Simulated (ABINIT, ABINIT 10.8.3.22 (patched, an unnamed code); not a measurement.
**NaHO (R3m): G0W0 on several meshes in ABINIT**

How does the mesh move the gap of NaHO (R3m)?

Method: LDA and many-body steps on it, plane waves, in ABINIT 10.8.3.22 (patched build).

## 1. The starting structure

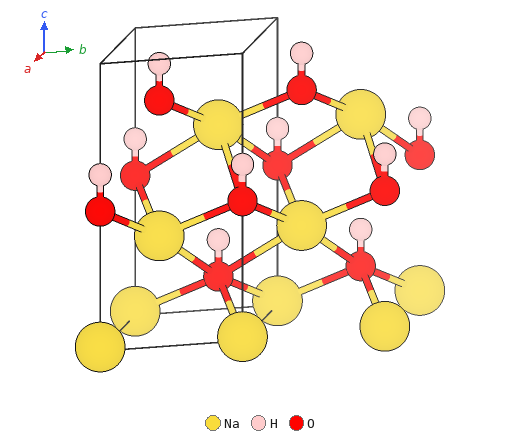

The cell as given, slightly off an axis (sodium yellow, hydrogen pink, oxygen red). 1×2×1 cells are drawn. This picture shows the conventional cell, with its axes. Bonds to atoms that aren't drawn are left out. Some periodic images of atoms are drawn too.

The cell and positions are those that the Materials Project relaxed with its own functionals (PBE, PBE+U or r2SCAN), kept fixed.

## 2. Empty states on the mesh, 4×4×4 mesh, 63 bands

This step: ABINIT 10.8.3.22 (patched build); DFT, LDA, plane waves, norm-conserving pseudopotentials.

The sums over transitions need many empty states on a uniform mesh; this step solves for them.

Contents of run.abi:

```
acell 3*1.0 Angstrom
rprim 
  1.905653384186 1.100229494321 2.540512334809
  -1.905653384186 1.100229494321 2.540512334809
  -0.000000000000 -2.200458988704 2.540512334782
ntypat 3
znucl 11 1 8
natom 3
typat 1 2 3
xred 
  0.014030000000 0.014030000000 0.014030000000
  0.613306000000 0.613306000000 0.613306000000
  0.485869000000 0.485869000000 0.485869000000
pp_dirpath "pseudos"
pseudos "Na.upf, H.upf, O.upf"
ecut 38
ngkpt 4 4 4
nshiftk 1
shiftk 0 0 0
kptopt 1
chksymbreak 0
iscf -2
irdden 1
istwfk *1
nband 63
nbdbuf 4
tolwfr 1e-09
nstep 60
prtvol 0
indata_prefix "in"
outdata_prefix "out"
tmpdata_prefix "tmp"
```

On the command line:

```bash
$ abinit run.abi > log
```

Numbers of over 12 decimals in the logs are rounded to 6 here.

Log:

```text
.Version 10.8.3.22 of ABINIT. v10.8.2 released Aug 2026.

 Symmetries : space group R3 m (#160); Bravais hR (rhombohedral)
[... echo of the input left out ...]
== DATASET  1 ==================================================================
-   mpi_nproc: 1, omp_nthreads: -1 (-1 if OMP is not activated)

--- !DatasetInfo
iteration_state: {dtset: 1, }
dimensions: {natom: 3, nkpt: 13, mband: 63, nsppol: 1, nspinor: 1, nspden: 1, mpw: 2428, }
cutoff_energies: {ecut:  38.0, pawecutdg:  -1.0, }
[...]
2.02891    2.06750    2.12065    2.12491    2.12491    2.15888    2.15888    2.17199
   2.17199    2.20666    2.22491    2.28781    2.31586    2.37171    2.37171    2.54843
   2.61626    2.61626    2.67791    2.67791    2.71611    2.71611    2.78936
 prteigrs : prtvol=0 or 1, do not print more k-points.

== END DATASET(S) ==============================================================
================================================================================

 -outvars: echo values of variables after computation  --------
            nband          63
             nkpt          13
          spgroup         160
 [... the other variables as echoed above ...]

 Calculation completed.
```

Wall time 60 s (1 MPI rank of Arm Neoverse N1, shared host); peak memory 0.09 GiB.

Numbers from this step:

```
gap                                                           : 3.075 eV
k of the valence top                                          : 0, 0, 0
k of the conduction bottom                                    : 0, 0, 0
least direct gap                                              : 3.075 eV
k points computed                                             : 13
lowest point of the top converged band, above the valence top : 72.7023 eV
```

On this mesh the gap is 3.075 eV.

The density comes from a self-consistent run that is not shown.

## 3. Screening, 4×4×4 mesh, 29 bands, screening to 114.3 eV

The RPA dielectric matrix is built and inverted for each q.

This step: RPA screening on LDA, plane waves, norm-conserving pseudopotentials.

run.abi, as its differences from that of step 2:

```diff
@@ -21,10 +21,11 @@
 chksymbreak 0
-iscf -2
-irdden 1
 istwfk *1
-nband 63
-nbdbuf 4
-tolwfr 1e-09
-nstep 60
-prtvol 0
+occopt 1
+irdwfk 1
+optdriver 3
+nband 29
+ecuteps 4.2
+inclvkb 2
+awtr 1
+symchi 1
 indata_prefix "in"
```

On the command line:

```bash
$ abinit run.abi > log
```

Log:

```text
.Version 10.8.3.22 of ABINIT. v10.8.2 released Aug 2026.

 Symmetries : space group R3 m (#160); Bravais hR (rhombohedral)
[... echo of the input left out ...]
== DATASET  1 ==================================================================
-   mpi_nproc: 1, omp_nthreads: -1 (-1 if OMP is not activated)

--- !DatasetInfo
iteration_state: {dtset: 1, }
dimensions: {natom: 3, nkpt: 13, mband: 29, nsppol: 1, nspinor: 1, nspden: 1, mpw: 2428, }
cutoff_energies: {ecut:  38.0, pawecutdg:  -1.0, }
electrons: {nelect:   1.60000000E+01, charge:   0.00000000E+00, occopt:   1.00000000E+00, tsmear:   1.00000000E-02, }

 SCREENING: Calculation of the susceptibility and dielectric matrices

 Based on a program developped by R.W. Godby, V. Olevano, G. Onida, and L. Reining.
 Incorporated in ABINIT by V. Olevano, G.-M. Rignanese, and M. Torrent.
.Using double precision arithmetic ; gwpc =  8

[... cell and pseudopotentials left out ...]
--------------------------------------------------------------------------------

 ==== K-mesh for the wavefunctions ====
 Number of points in the irreducible wedge :    13
[... list of points left out ...]
 Together with  6 symmetry operations and time-reversal symmetry
 yields    64 points in the full Brillouin Zone.

 ==== Q-mesh for the screening function ====
 Number of points in the irreducible wedge :    13
[... list of points left out ...]
 Together with  6 symmetry operations and time-reversal symmetry
 yields    64 points in the full Brillouin Zone.

 setmesh: FFT mesh size selected  =    24x   24x   24
          total number of points  =        13824

 vcoul_init : cutoff-mode = AUXILIARY_FUNCTION
 q-points for optical limit:   1
     1)      0.000010    0.000020    0.000030

- screening: taking advantage of time-reversal symmetry
- Maximum band index for partially occupied states nbvw = 8
- Remaining bands to be divided among processors   nbcw = 21
- Number of bands treated by each node ~21

 Number of electrons calculated from density =   16.0000; Expected =   16.0000
 average of density, n =  0.074186
 r_s =    1.4764
 omega_plasma =   26.2735 [eV]

 calculating chi0 at frequencies [eV] :
  1    0.000000E+00    0.000000E+00
  2    0.000000E+00    2.627347E+01

--------------------------------------------------------------------------------
  q-point number  1        q = ( 0.000000, 0.000000, 0.000000) [r.l.u.]
--------------------------------------------------------------------------------
[... chi0 elements left out ...]
 For q-point:  0.000010 0.000020 0.000030
  dielectric constant =   2.3647
  dielectric constant without local fields =   2.5774

  Average fulfillment of the sum rule on Im[epsilon] for q-point    1 :     26.22  [%]
[... wings left out ...]
  q-point number  2        q = ( 0.250000, 0.000000, 0.000000) [r.l.u.]
--------------------------------------------------------------------------------
[... chi0 elements left out ...]
  Average fulfillment of the sum rule on Im[epsilon] for q-point    2 :     42.87  [%]

 [... 11 further q-points ...]
```

Run time: 32 s. Hardware: 1 MPI rank; peak memory 0.16 GiB.

Numbers from this step:

```yaml
eps_infinity_with_local_fields_on_this_mesh_along_the_program_s_q_direction: 2.365
the_same_without_local_fields: 2.577
plasma_frequency: 26.27 eV
plane_waves_in_the_screening_matrix: 89
```

Local fields lower ε∞ by 8 %. On a Γ-centred mesh this coarse the value itself is usually too large, while a short band sum pulls it down.

## 4. 4×4×4

The self-energy is evaluated for the states that the input lists, and the levels follow from it, in one-shot runs by the linearised quasiparticle equation.

This step: G0W0 on LDA, plane waves, norm-conserving pseudopotentials.

run.abi, as its differences from that of step 3:

```diff
@@ -24,8 +24,15 @@
 irdwfk 1
-optdriver 3
+optdriver 4
 nband 29
+gwcalctyp 0
+ecutsigx 38
+symsigma 1
+nkptgw 1
+kptgw 
+  0.0000000000 0.0000000000 0.0000000000
+bdgw 
+  7 11
 ecuteps 4.2
-inclvkb 2
-awtr 1
-symchi 1
+irdscr 1
+ppmodel 1
 indata_prefix "in"
```

On the command line:

```bash
$ abinit run.abi > log
```

Log:

```text
.Version 10.8.3.22 of ABINIT. v10.8.2 released Aug 2026.

 Symmetries : space group R3 m (#160); Bravais hR (rhombohedral)
[... echo of the input left out ...]
== DATASET  1 ==================================================================
-   mpi_nproc: 1, omp_nthreads: -1 (-1 if OMP is not activated)

--- !DatasetInfo
iteration_state: {dtset: 1, }
dimensions: {natom: 3, nkpt: 13, mband: 29, nsppol: 1, nspinor: 1, nspden: 1, mpw: 2428, }
cutoff_energies: {ecut:  38.0, pawecutdg:  -1.0, }
electrons: {nelect:   1.60000000E+01, charge:   0.00000000E+00, occopt:   1.00000000E+00, tsmear:   1.00000000E-02, }

 SIGMA: Calculation of the GW corrections

 Based on a program developped by R.W. Godby, V. Olevano, G. Onida, and L. Reining.
 Incorporated in ABINIT by V. Olevano, G.-M. Rignanese, and M. Torrent.
.Using double precision arithmetic ; gwpc =  8

[... cell and pseudopotentials left out ...]
--------------------------------------------------------------------------------

 ==== K-mesh for the wavefunctions ====
 Number of points in the irreducible wedge :    13
[... list of points left out ...]
 Together with  6 symmetry operations and time-reversal symmetry
 yields    64 points in the full Brillouin Zone.

 ==== Q-mesh for screening function ====
 Number of points in the irreducible wedge :    13
[... list of points left out ...]
 Together with  6 symmetry operations and time-reversal symmetry
 yields    64 points in the full Brillouin Zone.

 vcoul_init : cutoff-mode = AUXILIARY_FUNCTION
 q-points for optical limit:   1
     1)      0.000010    0.000020    0.000030
 setmesh: FFT mesh size selected  =    36x   36x   36
          total number of points  =        46656

 Number of electrons calculated from density =   16.0000; Expected =   16.0000
 average of density, n =  0.074186
 r_s =    1.4764
 omega_plasma =   26.2735 [eV]

 === KS Band Gaps ===
  >>>> For spin  1
   Minimum direct gap =   3.0749 [eV], located at k-point      :   0.0000  0.0000  0.0000
   Fundamental gap    =   3.0749 [eV], Top of valence bands at :   0.0000  0.0000  0.0000
                                       Bottom of conduction at :   0.0000  0.0000  0.0000
 SIGMA fundamental parameters:
 PLASMON POLE MODEL  1
 number of plane-waves for SigmaX                 2413
 number of plane-waves for SigmaC and W             89
 number of plane-waves for wavefunctions          2413
 number of bands                                    29
 number of independent spin polarizations            1
 number of spinorial components                      1
 number of k-points in IBZ                          13
 number of q-points in IBZ                          13
 number of symmetry operations                       6
 number of k-points in BZ                           64
 number of q-points in BZ                           64
 number of frequencies for dSigma/dE                 9
 frequency step for dSigma/dE [eV]                0.25
 number of omega for Sigma on real axis              0
 max omega for Sigma on real axis  [eV]           0.00
 zcut for avoiding poles [eV]                     0.10

 EPSILON^-1 parameters (SCR file):
 dimension of the eps^-1 matrix on file             89
 dimension of the eps^-1 matrix used                89
 number of plane-waves for wavefunctions          2413
 number of bands                                    29
 number of q-points in IBZ                          13
 number of frequencies                               2
 number of real frequencies                          1
 number of imag frequencies                          1

 matrix elements of self-energy operator (all in [eV])

 Perturbative Calculation

--- !SelfEnergy_ee
iteration_state: {dtset: 1, }
kpoint     : [   0.000,    0.000,    0.000, ]
spin       : 1
KS_gap     :    3.075
QP_gap     :    5.980
Delta_QP_KS:    2.905
data: !SigmaeeData |
     Band     E0 <VxcDFT>   SigX SigC(E0)      Z dSigC/dE  Sig(E)    E-E0       E
        7  -0.702 -18.927 -24.865   4.399   0.788  -0.270 -20.139  -1.213  -1.915
        8  -0.702 -18.927 -24.865   4.399   0.788  -0.270 -20.139  -1.213  -1.915
        9   2.373 -10.279  -5.721  -2.600   0.864  -0.157  -8.587   1.692   4.065
       10  12.151  -7.750  -2.331  -3.157   0.865  -0.156  -5.792   1.958  14.109
       11  12.151  -7.750  -2.331  -3.157   0.865  -0.156  -5.792   1.958  14.109

== END DATASET(S) ==============================================================
================================================================================

 -outvars: echo values of variables after computation  --------
           etotal      0.0000000000E+00
            nband          29
             nkpt          13
          spgroup         160
 [... the other variables as echoed above ...]

 Calculation completed.
```

Elapsed: 5.2 s, on 1 MPI rank; peak memory 0.16 GiB.

This step gave:

| Item | Value |
| --- | --- |
| G0W0 gap on the points computed | 5.98 eV |
| starting gap on the mesh | 3.075 eV |
| k of the valence top | 0, 0, 0 |
| k of the conduction bottom | 0, 0, 0 |
| Z at the valence top | 0.788 |
| Z at the conduction bottom | 0.864 |
| least direct G0W0 gap on the computed points | 5.98 eV |

The gap on the mesh goes from 3.07 eV to 5.98 eV, a correction of +2.91 eV.

## 5. Empty states on the mesh, 6×6×6 mesh, 33 bands

This step: DFT, LDA, plane waves, norm-conserving pseudopotentials.

run.abi, as its differences from that of step 4:

```diff
@@ -16,3 +16,3 @@
 ecut 38
-ngkpt 4 4 4
+ngkpt 6 6 6
 nshiftk 1
@@ -21,18 +21,10 @@
 chksymbreak 0
+iscf -2
+irdden 1
 istwfk *1
-occopt 1
-irdwfk 1
-optdriver 4
-nband 29
-gwcalctyp 0
-ecutsigx 38
-symsigma 1
-nkptgw 1
-kptgw 
-  0.0000000000 0.0000000000 0.0000000000
-bdgw 
-  7 11
-ecuteps 4.2
-irdscr 1
-ppmodel 1
+nband 33
+nbdbuf 4
+tolwfr 1e-09
+nstep 60
+prtvol 0
 indata_prefix "in"
```

On the command line:

```bash
$ abinit run.abi > log
```

Log:

```text
.Version 10.8.3.22 of ABINIT. v10.8.2 released Aug 2026.

 Symmetries : space group R3 m (#160); Bravais hR (rhombohedral)
[... echo of the input left out ...]
== DATASET  1 ==================================================================
-   mpi_nproc: 1, omp_nthreads: -1 (-1 if OMP is not activated)

--- !DatasetInfo
iteration_state: {dtset: 1, }
dimensions: {natom: 3, nkpt: 32, mband: 33, nsppol: 1, nspinor: 1, nspden: 1, mpw: 2432, }
cutoff_energies: {ecut:  38.0, pawecutdg:  -1.0, }
[...]
0.70792    0.82733    0.94200    0.94200    0.94787    1.06558    1.26880    1.26880
   1.29021    1.36053    1.49689    1.53709    1.53709    1.72584    1.72584    1.74789
   1.74790
 prteigrs : prtvol=0 or 1, do not print more k-points.

== END DATASET(S) ==============================================================
================================================================================

 -outvars: echo values of variables after computation  --------
            nband          33
             nkpt          32
          spgroup         160
 [... the other variables as echoed above ...]

 Calculation completed.
```

It took 52 s on 1 MPI rank; peak memory 0.09 GiB.

Numbers from this step:

```
gap                                                           : 3.075 eV
k of the valence top                                          : 0, 0, 0
k of the conduction bottom                                    : 0, 0, 0
least direct gap                                              : 3.075 eV
k points computed                                             : 32
lowest point of the top converged band, above the valence top : 39.31 eV
```

On this mesh the gap is 3.075 eV.

(Part 1 of 2 ends here.)

[Paths, hosts, dates, memory and timing lines, banners, echoed tables and standing remarks are left out of the program output.]

[Logs are printed without paths, hosts, clocks, repeated set-up lines and the standing remarks that a program may print on its own settings, such as how far it seeks lower states.]

[Runs of the session that timed out or met a known fault of the program may be left out.]

[Hosts, paths, dates, database ids (printed as entryN), source tags and the programs' standing remarks are cut or masked in the printed files.]

[G0W0 gaps are taken among the corrected bands and points alone; a level outside them can change the order at an edge.]

[Where the unnamed code stands beside ABINIT at settings called matched, ABINIT's density can come from a denser mesh and the files from another edition; pairs whose starting gaps differed by over 0.03 eV were left out, so agreement reads better than it is.]
